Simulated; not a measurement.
# ZnO (P6_3mc): the host for defect calculations, part 2 of 3

Aim: the runs on the perfect crystal ZnO (P6_3mc) that a defect calculation needs first.

Plane-wave PAW DFT, PBEsol; relaxation of the host's cell and atoms; PAW set soft_1 (the session's first sound run).

So far. Step 3 (Dielectric tensors of the host): The principal values of the electronic dielectric tensor are 5.30, 5.30 and 5.34. The principal values of the static dielectric tensor are 10.07, 10.07 and 10.93.

## (4) Defect free supercell relaxed in its symmetry

This step: plane-wave PAW DFT, PBEsol; relaxation of the defect-free supercell in its symmetry; PAW set soft_1.

System of this step: ZnO (P6_3mc). The cell holds 72 atoms: 36 Zn and 36 O. Cell: a = 9.694 Å, b = 9.694 Å, c = 10.430 Å, α = 90.0°, β = 90.0°, γ = 120.0°.

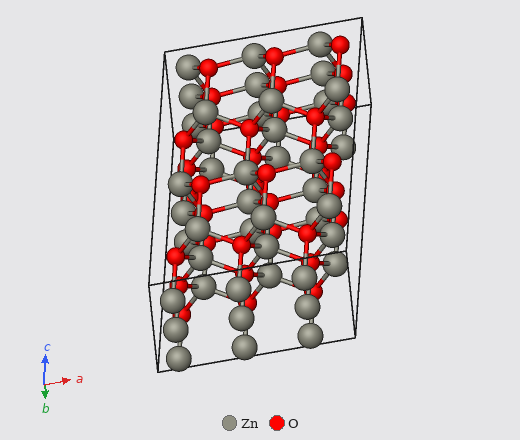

The cell of this step (zinc grey, oxygen red). Some periodic images of atoms are drawn too.

Contents of pristine.symmetric/input.yaml:

```yaml
crystal:
  lattice:
    - [9.6936538659, 0.0, 0.0]
    - [-4.846826933, 8.3949505034, 0.0]
    - [0.0, 0.0, 10.4302284574]
  atoms:
    - { symbol: Zn, position: [0.2222222222, 0.1111111111, 0.250320658] }
    - { symbol: Zn, position: [0.1111111111, 0.2222222222, 0.000320658] }
    - { symbol: O, position: [0.2222222222, 0.1111111111, 0.439834342] }
    - { symbol: O, position: [0.1111111111, 0.2222222222, 0.189834342] }
    - { symbol: Zn, position: [0.2222222222, 0.1111111111, 0.750320658] }
    - { symbol: Zn, position: [0.1111111111, 0.2222222222, 0.500320658] }
    - { symbol: O, position: [0.2222222222, 0.1111111111, 0.939834342] }
    - { symbol: O, position: [0.1111111111, 0.2222222222, 0.689834342] }
    - { symbol: Zn, position: [0.2222222222, 0.4444444444, 0.250320658] }
    - { symbol: Zn, position: [0.1111111111, 0.5555555556, 0.000320658] }
    - { symbol: O, position: [0.2222222222, 0.4444444444, 0.439834342] }
    - { symbol: O, position: [0.1111111111, 0.5555555556, 0.189834342] }
    - { symbol: Zn, position: [0.2222222222, 0.4444444444, 0.750320658] }
    - { symbol: Zn, position: [0.1111111111, 0.5555555556, 0.500320658] }
    - { symbol: O, position: [0.2222222222, 0.4444444444, 0.939834342] }
    - { symbol: O, position: [0.1111111111, 0.5555555556, 0.689834342] }
    - { symbol: Zn, position: [0.2222222222, 0.7777777778, 0.250320658] }
    - { symbol: Zn, position: [0.1111111111, 0.8888888889, 0.000320658] }
    - { symbol: O, position: [0.2222222222, 0.7777777778, 0.439834342] }
    - { symbol: O, position: [0.1111111111, 0.8888888889, 0.189834342] }
    - { symbol: Zn, position: [0.2222222222, 0.7777777778, 0.750320658] }
    - { symbol: Zn, position: [0.1111111111, 0.8888888889, 0.500320658] }
    - { symbol: O, position: [0.2222222222, 0.7777777778, 0.939834342] }
    - { symbol: O, position: [0.1111111111, 0.8888888889, 0.689834342] }
    - { symbol: Zn, position: [0.5555555556, 0.1111111111, 0.250320658] }
    - { symbol: Zn, position: [0.4444444444, 0.2222222222, 0.000320658] }
    - { symbol: O, position: [0.5555555556, 0.1111111111, 0.439834342] }
    - { symbol: O, position: [0.4444444444, 0.2222222222, 0.189834342] }
    - { symbol: Zn, position: [0.5555555556, 0.1111111111, 0.750320658] }
    - { symbol: Zn, position: [0.4444444444, 0.2222222222, 0.500320658] }
    - { symbol: O, position: [0.5555555556, 0.1111111111, 0.939834342] }
    - { symbol: O, position: [0.4444444444, 0.2222222222, 0.689834342] }
    - { symbol: Zn, position: [0.5555555556, 0.4444444444, 0.250320658] }
    - { symbol: Zn, position: [0.4444444444, 0.5555555556, 0.000320658] }
    - { symbol: O, position: [0.5555555556, 0.4444444444, 0.439834342] }
    - { symbol: O, position: [0.4444444444, 0.5555555556, 0.189834342] }
    - { symbol: Zn, position: [0.5555555556, 0.4444444444, 0.750320658] }
    - { symbol: Zn, position: [0.4444444444, 0.5555555556, 0.500320658] }
    - { symbol: O, position: [0.5555555556, 0.4444444444, 0.939834342] }
    - { symbol: O, position: [0.4444444444, 0.5555555556, 0.689834342] }
    - { symbol: Zn, position: [0.5555555556, 0.7777777778, 0.250320658] }
    - { symbol: Zn, position: [0.4444444444, 0.8888888889, 0.000320658] }
    - { symbol: O, position: [0.5555555556, 0.7777777778, 0.439834342] }
    - { symbol: O, position: [0.4444444444, 0.8888888889, 0.189834342] }
    - { symbol: Zn, position: [0.5555555556, 0.7777777778, 0.750320658] }
    - { symbol: Zn, position: [0.4444444444, 0.8888888889, 0.500320658] }
    - { symbol: O, position: [0.5555555556, 0.7777777778, 0.939834342] }
    - { symbol: O, position: [0.4444444444, 0.8888888889, 0.689834342] }
    - { symbol: Zn, position: [0.8888888889, 0.1111111111, 0.250320658] }
    - { symbol: Zn, position: [0.7777777778, 0.2222222222, 0.000320658] }
    - { symbol: O, position: [0.8888888889, 0.1111111111, 0.439834342] }
    - { symbol: O, position: [0.7777777778, 0.2222222222, 0.189834342] }
    - { symbol: Zn, position: [0.8888888889, 0.1111111111, 0.750320658] }
    - { symbol: Zn, position: [0.7777777778, 0.2222222222, 0.500320658] }
    - { symbol: O, position: [0.8888888889, 0.1111111111, 0.939834342] }
    - { symbol: O, position: [0.7777777778, 0.2222222222, 0.689834342] }
    - { symbol: Zn, position: [0.8888888889, 0.4444444444, 0.250320658] }
    - { symbol: Zn, position: [0.7777777778, 0.5555555556, 0.000320658] }
    - { symbol: O, position: [0.8888888889, 0.4444444444, 0.439834342] }
    - { symbol: O, position: [0.7777777778, 0.5555555556, 0.189834342] }
    - { symbol: Zn, position: [0.8888888889, 0.4444444444, 0.750320658] }
    - { symbol: Zn, position: [0.7777777778, 0.5555555556, 0.500320658] }
    - { symbol: O, position: [0.8888888889, 0.4444444444, 0.939834342] }
    - { symbol: O, position: [0.7777777778, 0.5555555556, 0.689834342] }
    - { symbol: Zn, position: [0.8888888889, 0.7777777778, 0.250320658] }
    - { symbol: Zn, position: [0.7777777778, 0.8888888889, 0.000320658] }
    - { symbol: O, position: [0.8888888889, 0.7777777778, 0.439834342] }
    - { symbol: O, position: [0.7777777778, 0.8888888889, 0.189834342] }
    - { symbol: Zn, position: [0.8888888889, 0.7777777778, 0.750320658] }
    - { symbol: Zn, position: [0.7777777778, 0.8888888889, 0.500320658] }
    - { symbol: O, position: [0.8888888889, 0.7777777778, 0.939834342] }
    - { symbol: O, position: [0.7777777778, 0.8888888889, 0.689834342] }
basis:
  ecutwfc: 420
  xc_grid: 2
hamiltonian:
  xc: pbesol
  pseudopotentials: { kind: paw, paw: { folder: soft_1 }, xc_functional: pbe }
kpoints:
  mp_grid: { grid: [1, 1, 1] }
scf:
  occupations: { method: fermi_dirac, width: 0.01 }
  max_iter: 100
  lower_state_search: "off"
output:
  forces: true
relax:
  f_tol: 0.015
  max_steps: 60
  escape_saddle: false
checkpoint:
  write: "../pristine.symmetric.run"
  compress: false
  write_wavefunctions: false
  write_every: 100000
```

Launch:

```bash
$ dft run input.yaml --threads 32 --pin off --max-ram 84787MiB --backend cuda --events-out ev --progress --plain --runs-dir out --max-vram 78GiB
```

Numbers of over 12 decimals in the logs are rounded to 6 here.

Output:

```text
[...]
device memory: the entry about to start is reckoned to put 3.3 GiB on a device that reports 176.5 GiB free (of which the cap on the GPU budget leaves the run 78.0 GiB)
GPU FFT provider: cuFFT
GPU libraries: cuBLAS 13.8.1, cuFFT 12.4.0, cuSOLVER 12.3.2
GPU matrix products: emulated (plane waves: as basis.precision tells), large ones in fixed point in workspaces of 1.00 GiB
Crystal: 72 atoms, lattice volume = 848.788 Å³
Basis set: ecut = 420 eV, 16571 PW (Γ), exchange–correlation on 144×144×144 points (8 copies of the dense FFT grid, shifted against one another)
Bands: 396, of which v1, the nominal top of the filled ones, is band 324 counted from 1 (323 counted from 0)
Symmetry: 216 space group operations
[...]
k-points: 1
[...]
GPU buffer pool allocated for 373248 grid points (all kernels)
GPU transforms: local potential and band sums: pruned to the plane-wave sphere, on 72×72×72
[...]
SCF iter   1: F=—  HF=-138330.881839 eV  |Δ(HF+E_count)|=         —  Δρ=1.10e-1  dr2=5.41e1  Hψ=1569
[...]
SCF iter   9: F=-138314.356983 eV  HF=-138314.356983 eV  |Δ(HF+E_count)|=   6.68e-6  Δρ=4.02e-6  dr2=1.56e-7  Hψ=1048
SCF 1 converged in 9 iterations: F = -138314.356983 eV  dr2 = 1.56e-7
[...]
relax step   1: F+E_penalty+E_count = -138314.35698307 eV  Δ(F+E_penalty+E_count) = +0.000e0 eV  max|allowed force component| = 1.715e-2 eV/Å  Δτ_max = 0.0000 Å  (9 SCF iters, dr2 threshold 5.63e-6 eV, accepted)
[...]
SCF iter   3: F=-138314.357254 eV  HF=-138314.357254 eV  |Δ(HF+E_count)|=   8.96e-7  Δρ=3.64e-6  dr2=6.41e-8  Hψ=1655
SCF 2 converged in 3 iterations: F = -138314.357254 eV  dr2 = 6.41e-8
relax step   2: F+E_penalty+E_count = -138314.35725375 eV  Δ(F+E_penalty+E_count) = -2.707e-4 eV  max|allowed force component| = 1.417e-2 eV/Å  Δτ_max = 0.0002 Å  (3 SCF iters, accepted)
SCF converged after 3 iterations
Free energy (F): -138314.357254 eV
[...]
Internal energy: -138314.357254 eV  (E = F + TS)
E sigma→0 (E₀):  -138314.357254 eV
Fermi energy:    7.559630 eV
[...]
--- Forces (eV/Å), atoms counted from 1 ---
  atom   1  Zn     0.00000000     0.00000000     0.01418419
  atom   2  Zn     0.00000000     0.00000000     0.01418419
  atom   3  O     -0.00000000    -0.00000000    -0.01416275
  atom   4  O     -0.00000000    -0.00000000    -0.01416275
  atom   5  Zn     0.00000000    -0.00000000     0.01418419
  atom   6  Zn     0.00000000     0.00000000     0.01418419
  [... 66 more lines of this table ...]
  max |Σ_I F_I| component: 7.72e-4 eV/Å
--- Relaxed structure (2 steps of the walk, 2 accepted, 0 SCFs on fresh bases) ---
  F+E_penalty+E_count = -138314.35725375 eV   max|allowed force component| = 1.417e-2 eV/Å
  atoms:
    - { symbol: Zn, position: [0.222222, 0.111111, 0.250344] }
    - { symbol: Zn, position: [0.111111, 0.222222, 0.000344] }
    - { symbol: O, position: [0.222222, 0.111111, 0.439811] }
    - { symbol: O, position: [0.111111, 0.222222, 0.189811] }
    - { symbol: Zn, position: [0.222222, 0.111111, 0.750344] }
    - { symbol: Zn, position: [0.111111, 0.222222, 0.500344] }
  [... 66 more lines of this table ...]
```

It took 1.5 s on 1 × NVIDIA GB200 with 32 threads of Arm Neoverse V2, shared host; peak memory 1.1 GiB; 5.2 s of CPU time.

No atom moved by 0.005 Å in the relaxation.

## (5) Defect free supercell relaxed from displaced atoms

This step: plane-wave PAW DFT, PBEsol; relaxation of the defect-free supercell from random displacements, a test of the host's stability; PAW set soft_1.

pristine.rattled/input.yaml, as its differences from pristine.symmetric/input.yaml of step 4:

```diff
@@ -94,6 +94,6 @@
   f_tol: 0.015
-  max_steps: 60
-  escape_saddle: false
+  max_steps: 120
+  random_displacement: { amplitude: 0.06, seed: 3191 }
 checkpoint:
-  write: "../pristine.symmetric.run"
+  write: "../pristine.rattled.run"
   compress: false
```

Output:

```text
[...]
GPU FFT provider: cuFFT
GPU libraries: cuBLAS 13.8.1, cuFFT 12.4.0, cuSOLVER 12.3.2
[...]
Crystal: 72 atoms, lattice volume = 848.788 Å³
Basis set: ecut = 420 eV, 16571 PW (Γ), exchange–correlation on 144×144×144 points (8 copies of the dense FFT grid, shifted against one another)
Bands: 396, of which v1, the nominal top of the filled ones, is band 324 counted from 1 (323 counted from 0)
Symmetry: 1 space group operations
k-points: 1
[...]
GPU buffer pool allocated for 373248 grid points (all kernels)
[...]
SCF iter   1: F=—  HF=-138329.246057 eV  |Δ(HF+E_count)|=         —  Δρ=1.09e-1  dr2=5.38e1  Hψ=1697
[...]
SCF iter  10: F=-138312.866697 eV  HF=-138312.866697 eV  |Δ(HF+E_count)|=   2.28e-6  Δρ=7.39e-6  dr2=4.58e-7  Hψ=1072
SCF 1 converged in 10 iterations: F = -138312.866697 eV  dr2 = 4.58e-7
[...]
relax step   1: F+E_penalty+E_count = -138312.86669684 eV  Δ(F+E_penalty+E_count) = +0.000e0 eV  max|allowed force component| = 1.230e0 eV/Å  Δτ_max = 0.0000 Å  (10 SCF iters, dr2 threshold 5.63e-6 eV, accepted)
[...]
relax step   2: F+E_penalty+E_count = -138313.69623539 eV  Δ(F+E_penalty+E_count) = -8.295e-1 eV  max|allowed force component| = 8.182e-1 eV/Å  Δτ_max = 0.0321 Å  (6 SCF iters, dr2 threshold 9.45e-5 eV, accepted)
relax step   3: F+E_penalty+E_count = -138314.35752728 eV  Δ(F+E_penalty+E_count) = -6.613e-1 eV  max|allowed force component| = 1.210e-2 eV/Å  Δτ_max = 0.0604 Å  (7 SCF iters, dr2 threshold 4.18e-5 eV, accepted)
[...]
SCF iter   4: F=-138314.357530 eV  HF=-138314.357530 eV  |Δ(HF+E_count)|=   9.92e-8  Δρ=3.46e-6  dr2=6.51e-8  Hψ=1390
SCF 4 converged in 4 iterations: F = -138314.357530 eV  dr2 = 6.51e-8
relax step   4: F+E_penalty+E_count = -138314.35752990 eV  Δ(F+E_penalty+E_count) = -2.627e-6 eV  max|allowed force component| = 1.212e-2 eV/Å  Δτ_max = 0.0000 Å  (4 SCF iters, accepted)
SCF converged after 4 iterations
Free energy (F): -138314.357530 eV
[...]
Internal energy: -138314.357530 eV  (E = F + TS)
E sigma→0 (E₀):  -138314.357530 eV
Fermi energy:    7.558993 eV
[...]
--- Forces (eV/Å), atoms counted from 1 ---
  atom   1  Zn    -0.00145980     0.00048569     0.00191038
  atom   2  Zn     0.00785232    -0.00177969    -0.00426131
  atom   3  O      0.00062653    -0.00398130     0.00040104
  atom   4  O     -0.00589414     0.00258442    -0.00660585
  atom   5  Zn    -0.00010621     0.00261667    -0.00124080
  atom   6  Zn     0.00463762     0.00467976     0.00167781
  [... 66 more lines of this table ...]
  max |Σ_I F_I| component: 2.61e-4 eV/Å
--- Relaxed structure (4 steps of the walk, 4 accepted, 0 SCFs on fresh bases) ---
  F+E_penalty+E_count = -138314.35752990 eV   max|allowed force component| = 1.212e-2 eV/Å
  atoms:
    - { symbol: Zn, position: [0.221553, 0.110608, 0.250496] }
    - { symbol: Zn, position: [0.110323, 0.222006, 0.000773] }
    - { symbol: O, position: [0.221664, 0.111018, 0.439755] }
    - { symbol: O, position: [0.110512, 0.221894, 0.190015] }
    - { symbol: Zn, position: [0.221454, 0.110862, 0.750611] }
    - { symbol: Zn, position: [0.110391, 0.221999, 0.500422] }
  [... 66 more lines of this table ...]
```

The job ended after 2.3 s (1 × NVIDIA GB200 with 32 threads; peak memory 1.1 GiB; 9 s of CPU time).

Relaxation path:

| step | energy less that of the first step (eV) | largest force component (eV/Å) |
| --- | --- | --- |
| 1 | 0.0000 | 1.2297 |
| 2 | -0.8295 | 0.8182 |
| 3 | -1.4908 | 0.0121 |
| 4 | -1.4908 | 0.0121 |

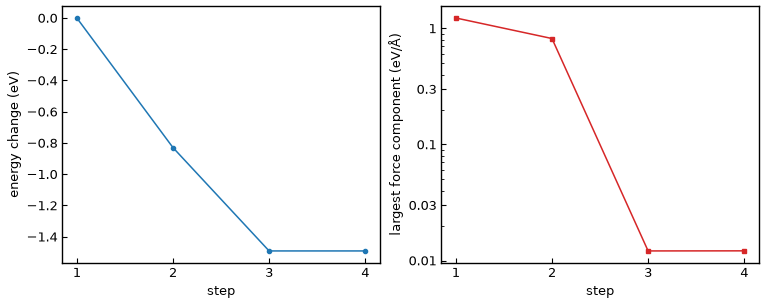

Energy and largest force along the relaxation.

The relaxation ends 21 meV an atom lower than the displaced start, with a largest force component of 0.012 eV/Å.

## (6) Host on a dense mesh

This step: plane-wave PAW DFT, PBEsol; single point of the defect-free host, a test of the k-point sampling; PAW set soft_1.

System of this step: ZnO (P6_3mc). The structure is hexagonal, space group P6_3mc (No. 186). The conventional cell has a = 3.231 Å, b = 3.231 Å, c = 5.215 Å, α = 90.00°, β = 90.00°, γ = 120.00°. Zn has 4 O at 1.97 to 1.98 Å nearest. O has 4 Zn at 1.97 to 1.98 Å nearest. Farther neighbours and most contacts between anions are not listed.

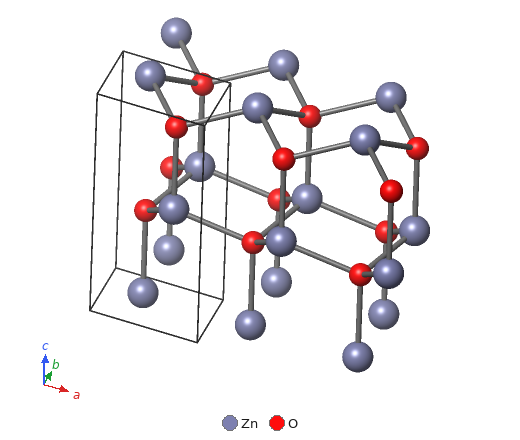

The cell of this step (zinc blue, oxygen red). 3×2×1 cells are drawn. Some periodic images of atoms are drawn too.

Contents of dense/input.yaml:

```yaml
crystal:
  lattice:
    - [3.2312179553, 0.0, 0.0]
    - [-1.6156089777, 2.7983168345, 0.0]
    - [0.0, 0.0, 5.2151142287]
  atoms:
    - { symbol: Zn, position: [0.6666666667, 0.3333333333, 0.5006413159] }
    - { symbol: Zn, position: [0.3333333333, 0.6666666667, 0.0006413159] }
    - { symbol: O, position: [0.6666666667, 0.3333333333, 0.8796686841] }
    - { symbol: O, position: [0.3333333333, 0.6666666667, 0.3796686841] }
basis:
  ecutwfc: 420
  xc_grid: 2
hamiltonian:
  xc: pbesol
  pseudopotentials: { kind: paw, paw: { folder: soft_1 }, xc_functional: pbe }
kpoints:
  mp_grid: { grid: [10, 10, 6] }
scf:
  occupations: { method: fermi_dirac, width: 0.01 }
  max_iter: 100
  lower_state_search: "off"
checkpoint:
  write: "../dense.run"
  compress: false
  write_wavefunctions: false
  write_every: 100000
```

Output:

```text
[...]
GPU FFT provider: cuFFT
GPU libraries: cuBLAS 13.8.1, cuFFT 12.4.0, cuSOLVER 12.3.2
[...]
Crystal: 4 atoms, lattice volume = 47.155 Å³
Basis set: ecut = 420 eV, 941 PW (Γ), exchange–correlation on 48×48×72 points (8 copies of the dense FFT grid, shifted against one another)
Bands: 22, of which v1, the nominal top of the filled ones, is band 18 counted from 1 (17 counted from 0)
Symmetry: 12 space group operations
[...]
k-points: 56 of 600 (time reversal used)
[...]
GPU buffer pool allocated for 20736 grid points (all kernels)
[...]
SCF iter   1: F=—  HF=-7685.182068 eV  |Δ(HF+E_count)|=         —  Δρ=1.10e-1  dr2=3.02e0  Hψ=5994
[...]
SCF iter   9: F=-7684.262004 eV  HF=-7684.262004 eV  |Δ(HF+E_count)|=   2.73e-7  Δρ=3.82e-6  dr2=8.23e-9  Hψ=2568
SCF 1 converged in 9 iterations: F = -7684.262004 eV  dr2 = 8.23e-9
[...]
SCF converged after 9 iterations
Free energy (F): -7684.262004 eV
[...]
Internal energy: -7684.262004 eV  (E = F + TS)
E sigma→0 (E₀):  -7684.262004 eV
Fermi energy:    7.520746 eV
[...]
```

Elapsed: 0.89 s, on 1 × NVIDIA GB200 with 32 threads; peak memory 0.97 GiB.

## (7) Defect free supercell at the zone centre

System of this step: ZnO (P6_3mc). The cell holds 72 atoms: 36 Zn and 36 O. Cell: a = 9.694 Å, b = 9.694 Å, c = 10.430 Å, α = 90.0°, β = 90.0°, γ = 120.0°.

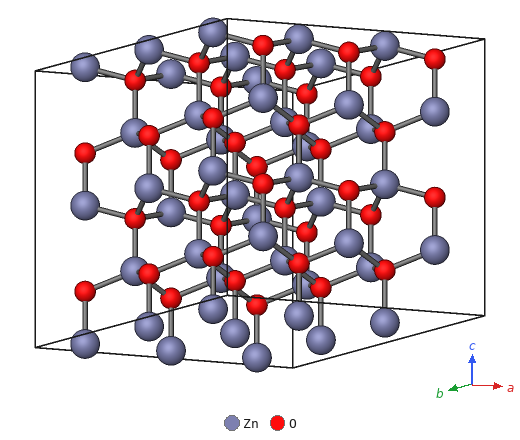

The cell of this step (zinc blue, oxygen red). Some periodic images of atoms are drawn too.

pristine.sampling_gamma/input.yaml, as its differences from pristine.rattled/input.yaml of step 5:

```diff
@@ -90,10 +90,4 @@
   lower_state_search: "off"
-output:
-  forces: true
-relax:
-  f_tol: 0.015
-  max_steps: 120
-  random_displacement: { amplitude: 0.06, seed: 3191 }
 checkpoint:
-  write: "../pristine.rattled.run"
+  write: "../pristine.sampling_gamma.run"
   compress: false
```

Output:

```text
[...]
GPU FFT provider: cuFFT
GPU libraries: cuBLAS 13.8.1, cuFFT 12.4.0, cuSOLVER 12.3.2
[...]
Crystal: 72 atoms, lattice volume = 848.788 Å³
Basis set: ecut = 420 eV, 16571 PW (Γ), exchange–correlation on 144×144×144 points (8 copies of the dense FFT grid, shifted against one another)
Bands: 396, of which v1, the nominal top of the filled ones, is band 324 counted from 1 (323 counted from 0)
Symmetry: 216 space group operations
[...]
k-points: 1
[...]
GPU buffer pool allocated for 373248 grid points (all kernels)
[...]
SCF iter   1: F=—  HF=-138330.881811 eV  |Δ(HF+E_count)|=         —  Δρ=1.10e-1  dr2=5.41e1  Hψ=1569
[...]
SCF iter   5: F=—  HF=-138314.348257 eV  |Δ(HF+E_count)|=   1.32e-1  Δρ=1.75e-3  dr2=3.62e-2  Hψ=643
automatic band count: iteration 5 solves 375 bands in place of 396: the levels show a gap, and the empty bands left out lie too high to hold charge; the band table lists the bands solved (type scf.n_extra_bands for more)
SCF iter   6: F=—  HF=-138314.352042 eV  |Δ(HF+E_count)|=   3.78e-3  Δρ=7.40e-4  dr2=3.31e-3  Hψ=657
[...]
SCF iter  10: F=-138314.356983 eV  HF=-138314.356983 eV  |Δ(HF+E_count)|=   1.38e-7  Δρ=9.96e-7  dr2=7.12e-9  Hψ=703
SCF 1 converged in 10 iterations: F = -138314.356983 eV  dr2 = 7.12e-9
[...]
SCF converged after 10 iterations
Free energy (F): -138314.356983 eV
[...]
Internal energy: -138314.356983 eV  (E = F + TS)
E sigma→0 (E₀):  -138314.356983 eV
Fermi energy:    7.559743 eV
[...]
```

Elapsed: 1.1 s, on 1 × NVIDIA GB200 with 32 threads; peak memory 1.1 GiB.

(Part 2 of 3 ends here.)

[Logs are printed without paths, hosts, clocks, repeated set-up lines and the standing remarks that a program may print on its own settings, such as how far it seeks lower states.]

[Hosts, paths, dates, database ids (printed as entryN), source tags and the programs' standing remarks are cut or masked in the printed files.]

[Runs of the host that timed out are not shown.]

[For some hosts the program warned that the k-mesh of the response run may be too coarse for force constants and the static dielectric constant; such warnings are not always shown.]

[The program warned that the k-mesh of a response run behind this text may be too coarse: force constants, and the static dielectric constant and all else formed from them, are not shown converged.]
